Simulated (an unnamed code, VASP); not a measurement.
# Cross-check of SmAg between VASP and the unnamed code

One calculation is typed for both programs; each brings its own data sets and cutoff. How far apart do they land?

Main program and level: unnamed code; plane waves, with VASP 6.6.1 beside it; single point at PBEsol.

In doubt: a part-filled 4f shell, where there is one, can sit in one of many states, so energies may not be the lowest and differences between runs may mislead; derivatives with an open 4f shell can jump between states, which bears on forces and vibrations.

**1. Set-up**

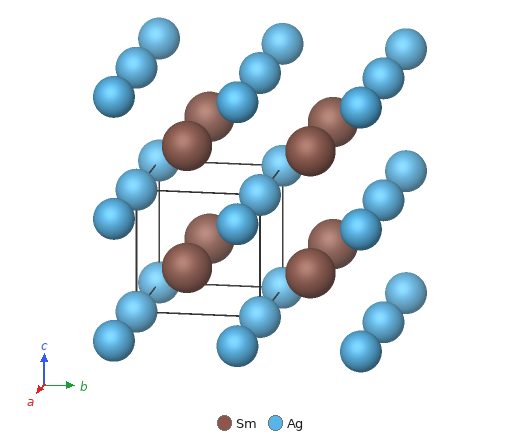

The cell as given, slightly off an axis (samarium brown, silver blue). 2×2×2 cells are drawn. Some periodic images of atoms are drawn too.

**2. The unnamed code: single point, PBEsol**

The unnamed code runs on its default PAW (the set named soft_2) files.

With cell and atoms fixed, the geometry can't cause a difference; cores, projectors, grids and the points listed under the comparison can.

The input, input.yaml:

```yaml
crystal:
  lattice:
    - [3.673, 0.0, 0.0]
    - [0.0, 3.673, 0.0]
    - [0.0, 0.0, 3.673]
  atoms:
    - { symbol: Sm, position: [0.5, 0.5, 0.5] }
    - { symbol: Ag, position: [0.0, 0.0, 0.0] }
hamiltonian:
  xc: pbesol
  pseudopotentials: { kind: paw }
magnetization:
  spin_polarized: true
  initial_magnetization: 0.0
  spin_locking: { lock_magnetization: hard }
kpoints:
  mp_grid: { grid: [7, 7, 7] }
scf:
  occupations: { method: gaussian, width: 0.05 }
  n_extra_bands: 6
output:
  forces: true
  stress: true
  eigenvalues: true
  write_density: true
  write_potential: true
  elf: true
  volumetric_format: npy
```

The run is started by

```console
> dft run input.yaml --threads 2 --pin off --max-ram 4608MiB --backend cpu --events-out ev --progress --plain --runs-dir out
```

Numbers of over 12 decimals in the logs are rounded to 6 here.

The program printed:

```text
Warning: output.stress: scf.convergence.dr2_threshold = 1e-7 eV (the SCF's general default) is looser than the 2e-10 eV advised for a printed stress (1e-10 eV for each atom of the cell: 2). What an SCF threshold leaves in a stress goes as its square root, and in the free energy as the threshold itself, and one threshold admits the most on a small cell: [figures from the program's tests cut] Set scf.convergence.dr2_threshold to 2e-10 eV or tighter. The threshold is an SCF's pass mark: one that does not reach it within its budget of iterations ends unconverged, or closes short of it on a stop that the run arms, and scf.convergence.dr2_threshold's page says what that costs each kind of run
scf.n_extra_bands = 6 over 18 filled bands (N_el = 35.0): the run solves 24 bands
Engine: dft, aarch64-unknown-linux-gnu
Pseudopotentials: kind: paw
Pseudopotential: Sm, paw, valence charge 16, recommended cutoff 420 eV (normal), Sm.paw
Pseudopotential: Ag, paw, valence charge 19, recommended cutoff 420 eV (normal), Ag.paw
Functional definition: PBEsol
  exchange = pbesol_x
  correlation = pbesol_c
Crystal: 2 atoms, lattice volume = 49.552 Å³
Basis set: ecut = 420 eV, 949 PW (Γ), exchange–correlation on 50×50×50 points (8 copies of the dense FFT grid, shifted against one another)
Bands: 24, of which v1, the nominal top of the filled ones, is band 18 counted from 1 (17 counted from 0)
Symmetry: 48 space group operations
Space group: Pm-3m (ITA 221), of the structure as read, at distance tolerance 3.7e-5 Å
k-points: 20 of 343
Non-local potential: Sm, projectors of the file, l = 0: 3, l = 1: 2, l = 2: 2, l = 3: 3
Non-local potential: Ag, projectors of the file, l = 0: 3, l = 1: 2, l = 2: 2, l = 3: 1
PAW form: soft (Blöchl's): semilocal exchange-correlation on the pseudo side does not see the compensation charge
PAW frozen core: Sm, regenerated for the run's functional, and the local potential with it (the file was generated under x = pbe(κ = 0.804, μ = 0.219515), c = pbe(β = 0.066725))
PAW frozen core: Ag, regenerated for the run's functional, and the local potential with it (the file was generated under x = pbe(κ = 0.804, μ = 0.219515), c = pbe(β = 0.066725))
PAW one-centre angular grid: Sm, 590 points (default); XC on 64 Gauss nodes
PAW one-centre angular grid: Ag, 590 points (default); XC on 64 Gauss nodes
Initial density: superposition of atomic densities (chi_scale 0.1, normalization cell, long waves kept (reshape's long-wave potential 0.00 eV rms))
Initial wavefunctions: pseudopotential atomic-orbital guess
Functional: x = pbesol(κ = 0.804, μ = 0.123457), c = pbesol(β = 0.046)
SCF iter   1: F=—  HF=-15685.551171 eV  |F-HF|=—  |Δ(HF+E_count)|=         —  Δρ=6.17e-1 (↑6.17e-1 ↓6.17e-1)  dr2=1.02e3  dr2_m=0.00e0  M=0.000 μB ∫|m|=0.000 μB  β_m=0.30  ethr=3.10e-3  ⟨swp⟩=4.5  Hψ=1784  notcnv=0
preconditioner: auto → Kerker (q_TF=auto, 2.575 Å⁻¹)  [metal: Δε(μ)=0.029 eV  Ē_g=7.268 eV  σ=0.050 eV  W_gap=0.31  n_scr=18 (ndim 8)  ℏωp=26.4 eV  f_vac=0.000  D(μ)=6.20/eV (n_scr^D=80)]
spin=Collinear: Kerker preconditioning applied to the charge; magnetization (m = ρ↑ − ρ↓) channel mixes plain (no charge-response kernel on spin).
SCF iter   2: F=—  HF=-15781.751209 eV  |F-HF|=—  |Δ(HF+E_count)|=    9.62e1  Δρ=4.68e-1 (↑4.68e-1 ↓4.68e-1)  dr2=4.18e2  dr2_m=0.00e0  M=0.000 μB ∫|m|=0.000 μB  β_m=0.24  ethr=3.10e-3  ⟨swp⟩=8.8  Hψ=1904  notcnv=0  defer=25
preconditioner: auto → Resta (q_TF=auto, 2.575 Å⁻¹)  ε∞=3.8  [insulator: Δε(μ)=0.266 eV  Ē_g=15.694 eV  σ=0.050 eV  W_gap=0.78  n_scr=18 (ndim 8)  ℏωp=26.4 eV  f_vac=0.000  D(μ)=2.34/eV (n_scr^D=18)  ε∞_Penn≈3.8]
spin=Collinear: Resta preconditioning applied to the charge; magnetization (m = ρ↑ − ρ↓) channel mixes plain (no charge-response kernel on spin).
SCF iter   3: F=—  HF=-15708.679199 eV  |F-HF|=—  |Δ(HF+E_count)|=    7.31e1  Δρ=3.93e-1 (↑3.93e-1 ↓3.93e-1)  dr2=2.91e2  dr2_m=0.00e0  M=0.000 μB ∫|m|=0.000 μB  β_m=0.17  ethr=3.10e-3  ⟨swp⟩=6.7  Hψ=1711  notcnv=0  defer=37
SCF iter   4: F=—  HF=-15667.708854 eV  |F-HF|=—  |Δ(HF+E_count)|=    4.10e1  Δρ=2.02e-1 (↑2.02e-1 ↓2.02e-1)  dr2=7.64e1  dr2_m=0.00e0  M=0.000 μB ∫|m|=0.000 μB  β_m=0.35  ethr=3.10e-3  ⟨swp⟩=4.2  Hψ=1547  notcnv=0  defer=34
SCF iter   5: F=—  HF=-15674.347948 eV  |F-HF|=—  |Δ(HF+E_count)|=    6.64e0  Δρ=2.91e-1 (↑2.91e-1 ↓2.91e-1)  dr2=1.64e2  dr2_m=0.00e0  M=0.000 μB ∫|m|=0.000 μB  β_m=0.44  ethr=3.10e-3  ⟨swp⟩=5.0  Hψ=1142  notcnv=0
SCF iter   6: F=—  HF=-15677.142140 eV  |F-HF|=—  |Δ(HF+E_count)|=    2.79e0  Δρ=3.17e-1 (↑3.17e-1 ↓3.17e-1)  dr2=1.97e2  dr2_m=0.00e0  M=0.000 μB ∫|m|=0.000 μB  β_m=0.36  ethr=3.10e-3  ⟨swp⟩=6.1  Hψ=1459  notcnv=0  defer=3
SCF iter   7: F=—  HF=-15663.318348 eV  |F-HF|=—  |Δ(HF+E_count)|=    1.38e1  Δρ=3.11e-2 (↑3.11e-2 ↓3.11e-2)  dr2=3.19e0  dr2_m=0.00e0  M=0.000 μB ∫|m|=0.000 μB  β_m=0.27  ethr=3.10e-3  ⟨swp⟩=4.0  Hψ=1236  notcnv=0  defer=24
SCF iter   8: F=—  HF=-15663.176062 eV  |F-HF|=—  |Δ(HF+E_count)|=   1.42e-1  Δρ=3.31e-2 (↑3.31e-2 ↓3.31e-2)  dr2=2.47e0  dr2_m=0.00e0  M=0.000 μB ∫|m|=0.000 μB  β_m=0.63  ethr=3.10e-3  ⟨swp⟩=3.8  Hψ=733  notcnv=0
[...]
spin=Collinear: Kerker preconditioning applied to the charge; magnetization (m = ρ↑ − ρ↓) channel mixes plain (no charge-response kernel on spin).
[...]
SCF 6 converged in 2 iterations: F = -15664.001762 eV  dr2 = 1.67e-9
Symmetry: 2 space group operations
k-points: 172 of 343
[...]
spin=Collinear: Kerker preconditioning applied to the charge; magnetization (m = ρ↑ − ρ↓) channel mixes plain (no charge-response kernel on spin).
[...]
SCF iter   8: F=-15664.031216 eV  HF=-15664.031216 eV  |F-HF|=5.14e-9  |Δ(HF+E_count)|=   3.24e-9  Δρ=1.80e-6 (↑1.69e-6 ↓1.80e-6)  dr2=5.00e-9  dr2_m=1.24e-10  M=0.000 μB ∫|m|=0.881 μB  ethr=2.86e-10  ⟨swp⟩=1.8  Hψ=18734  notcnv=0
SCF iter   9: F=-15664.031216 eV  HF=-15664.031216 eV  |F-HF|=5.15e-9  |Δ(HF+E_count)|=  2.91e-11  Δρ=1.80e-6 (↑1.69e-6 ↓1.80e-6)  dr2=5.00e-9  dr2_m=1.25e-10  M=0.000 μB ∫|m|=0.881 μB  ethr=1.43e-11  ⟨swp⟩=2.0  Hψ=24162  notcnv=0
SCF 7 converged in 9 iterations: F = -15664.031216 eV  dr2 = 5.00e-9
iter 1 solved again at ethr=1.44e-11 eV; its pass at ethr=3.10e-3 eV (dr2=5.03e-9 eV) is discarded
SCF iter   1: F=—  HF=-15664.031216 eV  |F-HF|=—  |Δ(HF+E_count)|=         —  Δρ=1.80e-6 (↑1.69e-6 ↓1.80e-6)  dr2=5.01e-9  dr2_m=1.25e-10  M=-0.000 μB ∫|m|=0.881 μB  β_m=0.30  ethr=1.44e-11  ⟨swp⟩=1.0  Hψ=34631  notcnv=0
preconditioner: auto → Kerker (q_TF=auto, 2.575 Å⁻¹)  [metal: Δε(μ)=0.020 eV  Ē_g=8.043 eV  σ=0.050 eV  W_gap=0.22  n_scr=18 (ndim 8)  ℏωp=26.4 eV  f_vac=0.000  D(μ)=5.51/eV (n_scr^D=80)]
spin=Collinear: Kerker preconditioning applied to the charge; magnetization (m = ρ↑ − ρ↓) channel mixes plain (no charge-response kernel on spin).
SCF iter   2: F=-15664.031216 eV  HF=-15664.031216 eV  |F-HF|=1.28e-8  |Δ(HF+E_count)|=  5.62e-10  Δρ=2.54e-6 (↑2.54e-6 ↓2.40e-6)  dr2=1.11e-8  dr2_m=1.09e-10  M=0.000 μB ∫|m|=0.881 μB  ethr=1.43e-11  ⟨swp⟩=6.9  Hψ=39333  notcnv=0
SCF 8 converged in 2 iterations: F = -15664.031216 eV  dr2 = 1.11e-8
Symmetry: 16 space group operations
k-points: 40 of 343
iter 1 solved again at ethr=2.86e-10 eV; its pass at ethr=2.86e-6 eV (dr2=2.60e-6 eV) is discarded
SCF iter   1: F=—  HF=-15663.872709 eV  |F-HF|=—  |Δ(HF+E_count)|=         —  Δρ=1.47e-6 (↑6.07e-7 ↓1.47e-6)  dr2=1.76e-9  dr2_m=1.03e-10  M=-0.000 μB ∫|m|=0.695 μB  ethr=2.86e-10  ⟨swp⟩=2.2  Hψ=17432  notcnv=0
eigensolver tolerance schedule: the retry pair's looser diagonalisation over-reported the residual by 1568.98 of it (diagonalisation noise at an unbounded share of the residual, at the tolerance the schedule requests for it); recorded, not acted on — ethr = c·dr2/N_el stays at c = 1.0e-1
spin=Collinear: Kerker preconditioning applied to the charge; magnetization (m = ρ↑ − ρ↓) channel mixes plain (no charge-response kernel on spin).
SCF iter   2: F=—  HF=-15663.913914 eV  |F-HF|=—  |Δ(HF+E_count)|=   4.12e-2  Δρ=1.14e-3 (↑9.46e-4 ↓1.14e-3)  dr2=8.94e-4  dr2_m=9.80e-5  M=0.000 μB ∫|m|=0.783 μB  ethr=2.86e-6  ⟨swp⟩=1.9  Hψ=9590  notcnv=0
SCF iter   3: F=—  HF=-15663.920070 eV  |F-HF|=—  |Δ(HF+E_count)|=   6.16e-3  Δρ=1.07e-3 (↑5.96e-4 ↓1.07e-3)  dr2=7.62e-4  dr2_m=9.07e-5  M=-0.000 μB ∫|m|=0.698 μB  ethr=2.86e-6  ⟨swp⟩=1.7  Hψ=5876  notcnv=0
SCF iter   4: F=—  HF=-15663.920137 eV  |F-HF|=—  |Δ(HF+E_count)|=   6.75e-5  Δρ=2.95e-4 (↑2.70e-4 ↓2.95e-4)  dr2=1.27e-4  dr2_m=1.52e-6  M=-0.000 μB ∫|m|=0.721 μB  ethr=2.86e-6  ⟨swp⟩=2.0  Hψ=4433  notcnv=0
an SCF from an earlier converged SCF that another search, or another magnetic order, replaced, along what its orbitals showed of its open shells (or to have them read), with 32 of the crystal's symmetry operations given up (40 k-points in place of 20), reached no lower state that the run goes on to. This is no proof of a minimum
SCF converged after 2 iterations
Stability not told: the SCF's own minimisation came to no verdict on its close; the lowest value that the minimisation read is 1.6e-2 (residual 3.8e-3): no lower mode is shown, and none is ruled out
Magnetization: 0.0000 μB (17.5000 up, 17.5000 down)
Absolute magnetization: 2.4178 μB (∫|ρ↑−ρ↓|, with the PAW one-centre terms)
Spin contamination: 2.7126 ħ² per cell (⟨S²⟩ above its minimum at these occupations)
Per-site moments (μB) at R_I (Å): [(7.430816407462743e-7, 1.312126), (-1.662214395862422e-7, 1.312126)]
Free energy (F): -15664.031216 eV
Harris-Foulkes:  -15664.031216 eV  (|F-HF|=1.28e-8)
Internal energy: -15664.024334 eV  (E = F + TS)
E sigma→0 (E₀):  -15664.027775 eV
Entropy (-TS):   -0.006883 eV (-3.441 meV/atom)
Fermi energy:    14.058156 (↑ 14.058156, ↓ 14.058157) eV
--- Per-component energies (eV) ---
  E_band       = -278.707624
  E_kinetic    = 866.195959
  E_local      = -4035.769728  (includes V_loc(G=0)·N_el)
  E_nonlocal   = 475.781891
  E_hartree    = 1730.812856
  E_xc         = -360.556482
  E_vxc        = -428.766374  (∫ρ·V_xc dr)
  E_paw        = -9954.019369  (= ΣΔE_a)
  E_vpaw       = -617.778773  (= ΣTr[D̂ρ^β])
  E_aug_tail   = 0.000283  (compensation charges beyond the density's cutoff)
  E_ewald      = -4387.304242
  E_core_change = 0.834497  (= ΣΔE_core)
  E_smearing   = -0.006883  (= −TS)
  E_closure    = -0.000000  (closes the sum)
  Σ components = -15664.031216   (vs F -15664.031216, Δ=0.00e0)
--- Forces (eV/Å), atoms counted from 1 ---
  atom   1  Sm     0.00000000     0.00000000     0.00000000
  atom   2  Ag     0.00000000     0.00000000     0.00000000
  max |Σ_I F_I| component: 0.00e0 eV/Å
--- Stress (GPa, compression-positive) ---
       -0.787586      -0.000059       0.000014
        0.000042      -0.987758       0.000028
       -0.000014      -0.000024      -0.787593
  P = ⅓ Tr σ = -0.8543 GPa (-8.543 kbar)
--- Band table (eV; the first three rows and the last of 344) ---
  k-point 0 ↑: bands = [... 14 lower, 13.7355, 13.7940, 13.9325, 14.3023, 14.9131, 15.0101, 15.1442, 15.2252, ... 2 higher]
  k-point 1 ↑: bands = [... 14 lower, 13.7020, 13.8069, 13.9383, 14.3183, 14.9407, 14.9607, 15.1544, 15.2340, ... 2 higher]
  k-point 2 ↑: bands = [... 14 lower, 13.6016, 13.8401, 13.9521, 14.3557, 14.3903, 14.8246, 15.1857, 15.2765, ... 2 higher]
  k-point 171 ↓: bands = [... 14 lower, 12.8882, 13.7601, 13.8277, 13.9622, 14.4091, 15.0661, 15.1946, 15.3764, ... 2 higher]
```

Wall time 4.8 min (2 threads of Arm Neoverse V2, shared host); peak memory 1.2 GiB; 9.4 min of CPU time.

The run ends at a pressure of -0.85 GPa.

(Continued in part 2 of 2.)

[Lines on the potential files, build, host, timing and source positions are cut from VASP's logs without a mark.]

[Logs are printed without paths, hosts, clocks, repeated set-up lines and the standing remarks that a program may print on its own settings, such as how far it seeks lower states.]

[Hosts, paths, dates, database ids (printed as entryN), source tags and the programs' standing remarks are cut or masked in the printed files.]
